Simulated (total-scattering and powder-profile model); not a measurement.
# Preferred orientation in the powder pattern of Co₂PO₄F

Co₂PO₄F, monoclinic, space group C2/c (No. 15), with a = 13.170 Å, b = 6.480 Å, c = 9.852 Å and β = 119.3° (computed by DFT). The lines were simulated for Cu Kα₁ and Kα₂ radiation, once for crystallites that point in all directions alike and once for a sample with a preferred orientation. Lines that stand closer than their width are drawn as one, and each pattern is scaled to its own strongest.

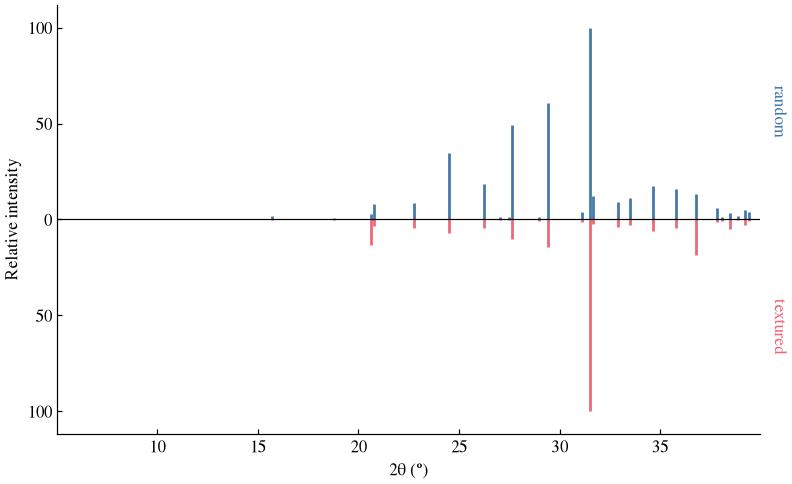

(021) at 29.4° changes most, from 61 % to 15 % of the strongest peak. The texture follows the March–Dollase function with parameter 0.5, under 1: crystallites lie mostly with (001) planes parallel to the sample's surface, as plates do, and reflections of planes near to them gain. All lines stay in place. Only the intensities mislead, for instance when they are used to find atomic positions or phase fractions. The structure is taken as given: this run doesn't tell whether it is the form that the compound takes at room conditions.
